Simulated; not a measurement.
# BSiN (triplet): PBE, BLYP, r2SCAN, B97M-V, PBE0, B3LYP over vertical spin and charge gaps, def2-QZVPP

Aim: run BSiN (triplet) with these functionals over vertical spin and charge gaps, and hold them against the top wave-function level at the same points.

Program: an electronic-structure code, Gaussian basis. Level of theory: def2-QZVPP, all electrons in the functionals. These are calculated values, not measurements.

To be run: PBE, BLYP, r2SCAN, B97M-V, PBE0, B3LYP, at charge 0, triplet; charge 0, singlet; charge 0, quintet; charge 1, doublet; charge 1, quartet.

2 further runs of the same task are left out: 2 set aside as unsound or not needed.

### 1 What is computed

The geometry is a PBE0/def2-TZVP stationary point (not a proven minimum).

3 atoms, charge 0, spin multiplicity 3.

Atoms are counted from 1 here; the program's logs count them from 0.

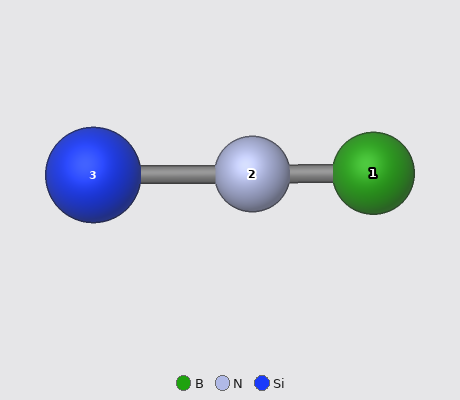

The structure; boron green, nitrogen light blue, silicon blue; atoms are numbered from 1 in the order of the file.

As a file:

```
B     0.0000    0.0000   -1.4078
N     0.0000    0.0000   -0.1333
Si    0.0000    0.0000    1.5410
```

No dispersion term is added; B97M-V holds VV10 nonlocal correlation. B3LYP takes the VWN-RPA correlation.

The geometry shown and the zero of energy belong to the point charge 0, triplet. The yardstick, UCCSD(T), and other wave-function levels (R restricted, U unrestricted, valence and pair active spaces) come from earlier runs.

### 2 PBE, charge 0, triplet

File in.yaml:

```yaml
crystal:
  periodic: [false, false, false]
  atoms:
    - {symbol: B, position_ang: [0.000000, 0.000000, -1.407767]}
    - {symbol: N, position_ang: [0.000000, 0.000000, -0.133267]}
    - {symbol: Si, position_ang: [0.000000, 0.000000, 1.541033]}
basis:
  gaussian: {orbitals: "def2-QZVPP.json"}
magnetization: {spin_polarized: true, initial_magnetization: 2}
hamiltonian: {xc: {name: PBE}}
output: {orbitals: {seedname: orbitals}}
```

The run is started by

```console
$ dft run in.yaml --threads 1 --pin off --events-out ev --progress --plain --max-ram 2393MiB
```

Log (excerpt; [...] marks lines left out):

```text
Functional definition: PBE
  name "PBE"
  cite "Perdew, Burke & Ernzerhof, Phys. Rev. Lett. 77, 3865 (1996) doi:10.1103/PhysRevLett.77.3865"
  parent pbe
[...]
717 factors; their error is unknown
[...]
mean field -10035.01540961 eV, -368.7800143256 hartree, gradient 2.2e-5 eV, S^2 2.020406; 1 other end points of the search recorded, 0 dependent functions left out
reference -10035.01544991 eV, -368.7800158064 hartree; 14, 12 occupied and 170, 172 virtual orbitals, 717 factors
Total energy: -10035.01544991 eV, -368.7800158064 hartree
```

Wall time 7 s (1 thread of Arm Neoverse V1, shared host); peak memory 0.29 GiB.

From the report: ⟨S²⟩ of the determinant 2.020 (pure triplet: 2.00).

### 3 PBE, charge 0, singlet

in.yaml, as its differences from that of step 2:

```diff
@@ -8,3 +8,2 @@
   gaussian: {orbitals: "def2-QZVPP.json"}
-magnetization: {spin_polarized: true, initial_magnetization: 2}
 hamiltonian: {xc: {name: PBE}}
```

The command is unchanged.

Log (excerpt; [...] marks lines left out):

```text
Functional definition: PBE
  name "PBE"
  cite "Perdew, Burke & Ernzerhof, Phys. Rev. Lett. 77, 3865 (1996) doi:10.1103/PhysRevLett.77.3865"
  parent pbe
[...]
717 factors; their error is unknown
[...]
mean field -10035.64022555 eV, -368.8029758876 hartree, gradient 8.0e-6 eV, S^2 0.000000; 5 other end points of the search recorded, 0 dependent functions left out
reference -10035.64025942 eV, -368.8029771324 hartree; 13, 13 occupied and 171, 171 virtual orbitals, 717 factors
Total energy: -10035.64025942 eV, -368.8029771324 hartree
```

It took 7.5 s on 1 thread of Arm Neoverse V1, shared host; peak memory 0.29 GiB.

From charge 0, triplet: -60.3 kJ/mol.

### 4 PBE, charge 0, quintet

in.yaml, as its differences from that of step 3:

```diff
@@ -8,2 +8,3 @@
   gaussian: {orbitals: "def2-QZVPP.json"}
+magnetization: {spin_polarized: true, initial_magnetization: 4}
 hamiltonian: {xc: {name: PBE}}
```

The command is unchanged.

Log (excerpt; [...] marks lines left out):

```text
Functional definition: PBE
  name "PBE"
  cite "Perdew, Burke & Ernzerhof, Phys. Rev. Lett. 77, 3865 (1996) doi:10.1103/PhysRevLett.77.3865"
  parent pbe
[...]
717 factors; their error is unknown
[...]
mean field -10031.96683909 eV, -368.6679814252 hartree, gradient 3.6e-5 eV, S^2 6.024750; 3 other end points of the search recorded, 0 dependent functions left out
reference -10031.96688099 eV, -368.6679829650 hartree; 15, 11 occupied and 169, 173 virtual orbitals, 717 factors
Total energy: -10031.96688099 eV, -368.6679829650 hartree
```

Run time: 9.5 s. Hardware: 1 thread of Arm Neoverse V1, shared host; peak memory 0.31 GiB.

From the report: ⟨S²⟩ of the determinant 6.025 (pure quintet: 6.00).

From charge 0, triplet: +294.1 kJ/mol.

### 5 PBE, charge 1, doublet

in.yaml, as its differences from that of step 4:

```diff
@@ -8,3 +8,4 @@
   gaussian: {orbitals: "def2-QZVPP.json"}
-magnetization: {spin_polarized: true, initial_magnetization: 4}
+total_charge: 1
+magnetization: {spin_polarized: true, initial_magnetization: 1}
 hamiltonian: {xc: {name: PBE}}
```

Launched as before.

Log (excerpt; [...] marks lines left out):

```text
Functional definition: PBE
  name "PBE"
  cite "Perdew, Burke & Ernzerhof, Phys. Rev. Lett. 77, 3865 (1996) doi:10.1103/PhysRevLett.77.3865"
  parent pbe
[...]
717 factors; their error is unknown
[...]
mean field -10028.16067566 eV, -368.5281074990 hartree, gradient 1.7e-5 eV, S^2 0.759970; 0 other end points of the search recorded, 0 dependent functions left out
reference -10028.16071733 eV, -368.5281090303 hartree; 13, 12 occupied and 171, 172 virtual orbitals, 717 factors
Total energy: -10028.16071733 eV, -368.5281090303 hartree
```

Run time: 4.5 s. Hardware: 1 thread of Arm Neoverse V1, shared host.

From the report: ⟨S²⟩ of the determinant 0.760 (pure doublet: 0.75).

From charge 0, triplet: +661.4 kJ/mol.

### 6 PBE, charge 1, quartet

in.yaml, as its differences from that of step 5:

```diff
@@ -9,3 +9,3 @@
 total_charge: 1
-magnetization: {spin_polarized: true, initial_magnetization: 1}
+magnetization: {spin_polarized: true, initial_magnetization: 3}
 hamiltonian: {xc: {name: PBE}}
```

The command is unchanged.

Log (excerpt; [...] marks lines left out):

```text
Functional definition: PBE
  name "PBE"
  cite "Perdew, Burke & Ernzerhof, Phys. Rev. Lett. 77, 3865 (1996) doi:10.1103/PhysRevLett.77.3865"
  parent pbe
[...]
717 factors; their error is unknown
[...]
mean field -10024.33333406 eV, -368.3874552894 hartree, gradient 2.1e-5 eV, S^2 3.766336; 10 other end points of the search recorded, 0 dependent functions left out
reference -10024.33338164 eV, -368.3874570382 hartree; 14, 11 occupied and 170, 173 virtual orbitals, 717 factors
Total energy: -10024.33338164 eV, -368.3874570382 hartree
```

It took 25 s on 1 thread of Arm Neoverse V1, shared host; peak memory 0.38 GiB.

From the report: ⟨S²⟩ of the determinant 3.766 (pure quartet: 3.75).

From charge 0, triplet: +1030.7 kJ/mol.

### 7 BLYP, charge 0, triplet

in.yaml, as its differences from that of step 6:

```diff
@@ -8,5 +8,3 @@
   gaussian: {orbitals: "def2-QZVPP.json"}
-total_charge: 1
-magnetization: {spin_polarized: true, initial_magnetization: 3}
-hamiltonian: {xc: {name: PBE}}
-output: {orbitals: {seedname: orbitals}}
+magnetization: {spin_polarized: true, initial_magnetization: 2}
+hamiltonian: {xc: {name: BLYP}}
```

Launched as before.

Log (excerpt; [...] marks lines left out):

```text
Functional definition: BLYP
  name "BLYP"
  cite "Becke, Phys. Rev. A 38, 3098 (1988) doi:10.1103/PhysRevA.38.3098"
  cite "Lee, Yang & Parr, Phys. Rev. B 37, 785 (1988) doi:10.1103/PhysRevB.37.785"
[...]
717 factors; their error is unknown
[...]
mean field -10041.56792971 eV, -369.0208149975 hartree, gradient 1.3e-5 eV, S^2 2.013439; 4 other end points of the search recorded, 0 dependent functions left out
reference -10041.56819786 eV, -369.0208248520 hartree; 14, 12 occupied and 170, 172 virtual orbitals, 717 factors
Total energy: -10041.56819786 eV, -369.0208248520 hartree
```

Run time: 11 s. Hardware: 1 thread of Arm Neoverse V1, shared host; peak memory 0.32 GiB.

From the report: ⟨S²⟩ of the determinant 2.013 (pure triplet: 2.00).

### 8 BLYP, charge 0, singlet

in.yaml, as its differences from that of step 7:

```diff
@@ -8,3 +8,2 @@
   gaussian: {orbitals: "def2-QZVPP.json"}
-magnetization: {spin_polarized: true, initial_magnetization: 2}
 hamiltonian: {xc: {name: BLYP}}
```

The command is unchanged.

Log (excerpt; [...] marks lines left out):

```text
Functional definition: BLYP
  name "BLYP"
  cite "Becke, Phys. Rev. A 38, 3098 (1988) doi:10.1103/PhysRevA.38.3098"
  cite "Lee, Yang & Parr, Phys. Rev. B 37, 785 (1988) doi:10.1103/PhysRevB.37.785"
[...]
717 factors; their error is unknown
[...]
mean field -10042.40253727 eV, -369.0514862599 hartree, gradient 1.1e-5 eV, S^2 0.000000; 5 other end points of the search recorded, 0 dependent functions left out
reference -10042.40279708 eV, -369.0514958075 hartree; 13, 13 occupied and 171, 171 virtual orbitals, 717 factors
Total energy: -10042.40279708 eV, -369.0514958075 hartree
```

Wall time 8.5 s (1 thread of Arm Neoverse V1, shared host); peak memory 0.29 GiB.

From charge 0, triplet: -80.5 kJ/mol.

### 9 BLYP, charge 0, quintet

in.yaml, as its differences from that of step 8:

```diff
@@ -8,2 +8,3 @@
   gaussian: {orbitals: "def2-QZVPP.json"}
+magnetization: {spin_polarized: true, initial_magnetization: 4}
 hamiltonian: {xc: {name: BLYP}}
```

Launched as before.

Log (excerpt; [...] marks lines left out):

```text
Functional definition: BLYP
  name "BLYP"
  cite "Becke, Phys. Rev. A 38, 3098 (1988) doi:10.1103/PhysRevA.38.3098"
  cite "Lee, Yang & Parr, Phys. Rev. B 37, 785 (1988) doi:10.1103/PhysRevB.37.785"
[...]
717 factors; their error is unknown
[...]
mean field -10038.18700441 eV, -368.8965682846 hartree, gradient 2.1e-5 eV, S^2 6.015566; 4 other end points of the search recorded, 0 dependent functions left out
reference -10038.18727136 eV, -368.8965780946 hartree; 15, 11 occupied and 169, 173 virtual orbitals, 717 factors
Total energy: -10038.18727136 eV, -368.8965780946 hartree
```

Run time: 12 s. Hardware: 1 thread of Arm Neoverse V1, shared host; peak memory 0.31 GiB.

From the report: ⟨S²⟩ of the determinant 6.016 (pure quintet: 6.00).

From charge 0, triplet: +326.2 kJ/mol.

### 10 BLYP, charge 1, doublet

in.yaml, as its differences from that of step 9:

```diff
@@ -8,3 +8,4 @@
   gaussian: {orbitals: "def2-QZVPP.json"}
-magnetization: {spin_polarized: true, initial_magnetization: 4}
+total_charge: 1
+magnetization: {spin_polarized: true, initial_magnetization: 1}
 hamiltonian: {xc: {name: BLYP}}
```

Same command.

Log (excerpt; [...] marks lines left out):

```text
Functional definition: BLYP
  name "BLYP"
  cite "Becke, Phys. Rev. A 38, 3098 (1988) doi:10.1103/PhysRevA.38.3098"
  cite "Lee, Yang & Parr, Phys. Rev. B 37, 785 (1988) doi:10.1103/PhysRevB.37.785"
[...]
717 factors; their error is unknown
[...]
mean field -10034.94965284 eV, -368.7775978086 hartree, gradient 2.3e-5 eV, S^2 0.755974; 0 other end points of the search recorded, 0 dependent functions left out
reference -10034.94994268 eV, -368.7776084601 hartree; 13, 12 occupied and 171, 172 virtual orbitals, 717 factors
Total energy: -10034.94994268 eV, -368.7776084601 hartree
```

Run time: 6 s. Hardware: 1 thread of Arm Neoverse V1, shared host.

From the report: ⟨S²⟩ of the determinant 0.756 (pure doublet: 0.75).

From charge 0, triplet: +638.6 kJ/mol.

### 11 BLYP, charge 1, quartet

in.yaml, as its differences from that of step 10:

```diff
@@ -9,3 +9,3 @@
 total_charge: 1
-magnetization: {spin_polarized: true, initial_magnetization: 1}
+magnetization: {spin_polarized: true, initial_magnetization: 3}
 hamiltonian: {xc: {name: BLYP}}
```

The command is unchanged.

Log (excerpt; [...] marks lines left out):

```text
Functional definition: BLYP
  name "BLYP"
  cite "Becke, Phys. Rev. A 38, 3098 (1988) doi:10.1103/PhysRevA.38.3098"
  cite "Lee, Yang & Parr, Phys. Rev. B 37, 785 (1988) doi:10.1103/PhysRevB.37.785"
[...]
717 factors; their error is unknown
[...]
mean field -10030.89220300 eV, -368.6284892774 hartree, gradient 4.8e-6 eV, S^2 3.760077; 10 other end points of the search recorded, 0 dependent functions left out
reference -10030.89249821 eV, -368.6285001259 hartree; 14, 11 occupied and 170, 173 virtual orbitals, 717 factors
Total energy: -10030.89249821 eV, -368.6285001259 hartree
```

It took 32 s on 1 thread of Arm Neoverse V1, shared host; peak memory 0.41 GiB.

From the report: ⟨S²⟩ of the determinant 3.760 (pure quartet: 3.75).

From charge 0, triplet: +1030.0 kJ/mol.

### 12 r2SCAN, charge 0, triplet

in.yaml, as its differences from that of step 11:

```diff
@@ -8,4 +8,3 @@
   gaussian: {orbitals: "def2-QZVPP.json"}
-total_charge: 1
-magnetization: {spin_polarized: true, initial_magnetization: 3}
-hamiltonian: {xc: {name: BLYP}}
+magnetization: {spin_polarized: true, initial_magnetization: 2}
+hamiltonian: {xc: {name: r2SCAN}}
```

Launched as before.

Log (excerpt; [...] marks lines left out):

```text
Functional definition: r2SCAN
  name "r2SCAN"
  cite "Furness, Kaplan, Ning, Perdew & Sun, J. Phys. Chem. Lett. 11, 8208 (2020) doi:10.1021/acs.jpclett.0c02405"
  cite "Furness, Kaplan, Ning, Perdew & Sun, J. Phys. Chem. Lett. 11, 9248 (2020) doi:10.1021/acs.jpclett.0c03077"
  parent r2scan
[...]
717 factors; their error is unknown
[...]
mean field -10039.81390893 eV, -368.9563559228 hartree, gradient 7.2e-5 eV, S^2 2.040338; 1 other end points of the search recorded, 0 dependent functions left out
reference -10039.81392670 eV, -368.9563565758 hartree; 14, 12 occupied and 170, 172 virtual orbitals, 717 factors
Total energy: -10039.81392670 eV, -368.9563565758 hartree
```

It took 14 s on 1 thread of Arm Neoverse V1, shared host; peak memory 0.34 GiB.

From the report: ⟨S²⟩ of the determinant 2.040 (pure triplet: 2.00).

### 13 r2SCAN, charge 0, singlet

in.yaml, as its differences from that of step 12:

```diff
@@ -8,3 +8,2 @@
   gaussian: {orbitals: "def2-QZVPP.json"}
-magnetization: {spin_polarized: true, initial_magnetization: 2}
 hamiltonian: {xc: {name: r2SCAN}}
```

The command is unchanged.

Log (excerpt; [...] marks lines left out):

```text
Functional definition: r2SCAN
  name "r2SCAN"
  cite "Furness, Kaplan, Ning, Perdew & Sun, J. Phys. Chem. Lett. 11, 8208 (2020) doi:10.1021/acs.jpclett.0c02405"
  cite "Furness, Kaplan, Ning, Perdew & Sun, J. Phys. Chem. Lett. 11, 9248 (2020) doi:10.1021/acs.jpclett.0c03077"
  parent r2scan
[...]
717 factors; their error is unknown
[...]
mean field -10040.21266393 eV, -368.9710098988 hartree, gradient 1.4e-5 eV, S^2 0.000000; 5 other end points of the search recorded, 0 dependent functions left out
reference -10040.21267483 eV, -368.9710102994 hartree; 13, 13 occupied and 171, 171 virtual orbitals, 717 factors
Total energy: -10040.21267483 eV, -368.9710102994 hartree
```

It took 16 s on 1 thread of Arm Neoverse V1, shared host; peak memory 0.31 GiB.

From charge 0, triplet: -38.5 kJ/mol.

### 14 r2SCAN, charge 0, quintet

in.yaml, as its differences from that of step 13:

```diff
@@ -8,2 +8,3 @@
   gaussian: {orbitals: "def2-QZVPP.json"}
+magnetization: {spin_polarized: true, initial_magnetization: 4}
 hamiltonian: {xc: {name: r2SCAN}}
```

The command is unchanged.

Log (excerpt; [...] marks lines left out):

```text
Functional definition: r2SCAN
  name "r2SCAN"
  cite "Furness, Kaplan, Ning, Perdew & Sun, J. Phys. Chem. Lett. 11, 8208 (2020) doi:10.1021/acs.jpclett.0c02405"
  cite "Furness, Kaplan, Ning, Perdew & Sun, J. Phys. Chem. Lett. 11, 9248 (2020) doi:10.1021/acs.jpclett.0c03077"
  parent r2scan
[...]
717 factors; their error is unknown
[...]
mean field -10037.09513491 eV, -368.8564428205 hartree, gradient 2.8e-5 eV, S^2 6.046015; 0 other end points of the search recorded, 0 dependent functions left out
reference -10037.09515334 eV, -368.8564434977 hartree; 15, 11 occupied and 169, 173 virtual orbitals, 717 factors
Total energy: -10037.09515334 eV, -368.8564434977 hartree
```

Run time: 9.5 s. Hardware: 1 thread of Arm Neoverse V1, shared host.

From the report: ⟨S²⟩ of the determinant 6.046 (pure quintet: 6.00).

From charge 0, triplet: +262.3 kJ/mol.

### 15 r2SCAN, charge 1, doublet

in.yaml, as its differences from that of step 14:

```diff
@@ -8,3 +8,4 @@
   gaussian: {orbitals: "def2-QZVPP.json"}
-magnetization: {spin_polarized: true, initial_magnetization: 4}
+total_charge: 1
+magnetization: {spin_polarized: true, initial_magnetization: 1}
 hamiltonian: {xc: {name: r2SCAN}}
```

Launched as before.

Log (excerpt; [...] marks lines left out):

```text
Functional definition: r2SCAN
  name "r2SCAN"
  cite "Furness, Kaplan, Ning, Perdew & Sun, J. Phys. Chem. Lett. 11, 8208 (2020) doi:10.1021/acs.jpclett.0c02405"
  cite "Furness, Kaplan, Ning, Perdew & Sun, J. Phys. Chem. Lett. 11, 9248 (2020) doi:10.1021/acs.jpclett.0c03077"
  parent r2scan
[...]
717 factors; their error is unknown
[...]
mean field -10032.87732026 eV, -368.7014409909 hartree, gradient 7.7e-6 eV, S^2 0.764939; 0 other end points of the search recorded, 0 dependent functions left out
reference -10032.87733498 eV, -368.7014415321 hartree; 13, 12 occupied and 171, 172 virtual orbitals, 717 factors
Total energy: -10032.87733498 eV, -368.7014415321 hartree
```

It took 9 s on 1 thread of Arm Neoverse V1, shared host.

From the report: ⟨S²⟩ of the determinant 0.765 (pure doublet: 0.75).

From charge 0, triplet: +669.3 kJ/mol.

### 16 r2SCAN, charge 1, quartet

in.yaml, as its differences from that of step 15:

```diff
@@ -9,3 +9,3 @@
 total_charge: 1
-magnetization: {spin_polarized: true, initial_magnetization: 1}
+magnetization: {spin_polarized: true, initial_magnetization: 3}
 hamiltonian: {xc: {name: r2SCAN}}
```

The command is unchanged.

Log (excerpt; [...] marks lines left out):

```text
Functional definition: r2SCAN
  name "r2SCAN"
  cite "Furness, Kaplan, Ning, Perdew & Sun, J. Phys. Chem. Lett. 11, 8208 (2020) doi:10.1021/acs.jpclett.0c02405"
  cite "Furness, Kaplan, Ning, Perdew & Sun, J. Phys. Chem. Lett. 11, 9248 (2020) doi:10.1021/acs.jpclett.0c03077"
  parent r2scan
[...]
717 factors; their error is unknown
[...]
mean field -10029.32395502 eV, -368.5708572270 hartree, gradient 6.9e-5 eV, S^2 3.778097; 8 other end points of the search recorded, 0 dependent functions left out
reference -10029.32397228 eV, -368.5708578614 hartree; 14, 11 occupied and 170, 173 virtual orbitals, 717 factors
Total energy: -10029.32397228 eV, -368.5708578614 hartree
```

It took 47 s on 1 thread of Arm Neoverse V1, shared host; peak memory 0.44 GiB.

From the report: ⟨S²⟩ of the determinant 3.778 (pure quartet: 3.75).

From charge 0, triplet: +1012.1 kJ/mol.

### 17 B97M-V, charge 0, triplet

in.yaml, as its differences from that of step 16:

```diff
@@ -8,4 +8,3 @@
   gaussian: {orbitals: "def2-QZVPP.json"}
-total_charge: 1
-magnetization: {spin_polarized: true, initial_magnetization: 3}
-hamiltonian: {xc: {name: r2SCAN}}
+magnetization: {spin_polarized: true, initial_magnetization: 2}
+hamiltonian: {xc: {name: B97M-V}}
```

Same command.

Log (excerpt; [...] marks lines left out):

```text
Functional definition: B97M-V
  name "B97M-V"
  cite "Mardirossian & Head-Gordon, J. Chem. Phys. 142, 074111 (2015) doi:10.1063/1.4907719"
  cite "Becke, J. Chem. Phys. 107, 8554 (1997) doi:10.1063/1.475007"
  cite "Vydrov & Van Voorhis, J. Chem. Phys. 133, 244103 (2010) doi:10.1063/1.3521275"
  # Of w^i u^j: cxij and so on, Table III.
[...]
  gx(w, u) = cx00 + cx01*u + cx02*u^2 + (cx10 + cx11*u)*w
[...]
  gos(w, u) = cos00 + cos01*u + cos03*u^3 + cos10*w + cos32*w^3*u^2
[...]
      + integral(e_c_pw_mod_opposite_spin*gos(b97_w_opposite, b97_u_opposite)) + vv10(b, c)
717 factors; their error is unknown
[...]
mean field -10039.65042441 eV, -368.9503479775 hartree, gradient 6.5e-5 eV, S^2 2.025332; 2 other end points of the search recorded, 0 dependent functions left out
reference -10039.65048264 eV, -368.9503501176 hartree; 14, 12 occupied and 170, 172 virtual orbitals, 717 factors
Total energy: -10039.65048264 eV, -368.9503501176 hartree
```

Run time: 26 s. Hardware: 1 thread of Arm Neoverse V1, shared host; peak memory 0.42 GiB.

From the report: ⟨S²⟩ of the determinant 2.025 (pure triplet: 2.00).

### 18 B97M-V, charge 0, singlet

in.yaml, as its differences from that of step 17:

```diff
@@ -8,3 +8,2 @@
   gaussian: {orbitals: "def2-QZVPP.json"}
-magnetization: {spin_polarized: true, initial_magnetization: 2}
 hamiltonian: {xc: {name: B97M-V}}
```

The command is unchanged.

Log (excerpt; [...] marks lines left out):

```text
Functional definition: B97M-V
  name "B97M-V"
  cite "Mardirossian & Head-Gordon, J. Chem. Phys. 142, 074111 (2015) doi:10.1063/1.4907719"
  cite "Becke, J. Chem. Phys. 107, 8554 (1997) doi:10.1063/1.475007"
  cite "Vydrov & Van Voorhis, J. Chem. Phys. 133, 244103 (2010) doi:10.1063/1.3521275"
  # Of w^i u^j: cxij and so on, Table III.
[...]
  gx(w, u) = cx00 + cx01*u + cx02*u^2 + (cx10 + cx11*u)*w
[...]
  gos(w, u) = cos00 + cos01*u + cos03*u^3 + cos10*w + cos32*w^3*u^2
[...]
      + integral(e_c_pw_mod_opposite_spin*gos(b97_w_opposite, b97_u_opposite)) + vv10(b, c)
717 factors; their error is unknown
[...]
mean field -10040.51592579 eV, -368.9821545668 hartree, gradient 4.1e-5 eV, S^2 0.000000; 4 other end points of the search recorded, 0 dependent functions left out
reference -10040.51597709 eV, -368.9821564518 hartree; 13, 13 occupied and 171, 171 virtual orbitals, 717 factors
Total energy: -10040.51597709 eV, -368.9821564518 hartree
```

It took 20 s on 1 thread of Arm Neoverse V1, shared host; peak memory 0.34 GiB.

From charge 0, triplet: -83.5 kJ/mol.

(Continued in part 2 of 2.)
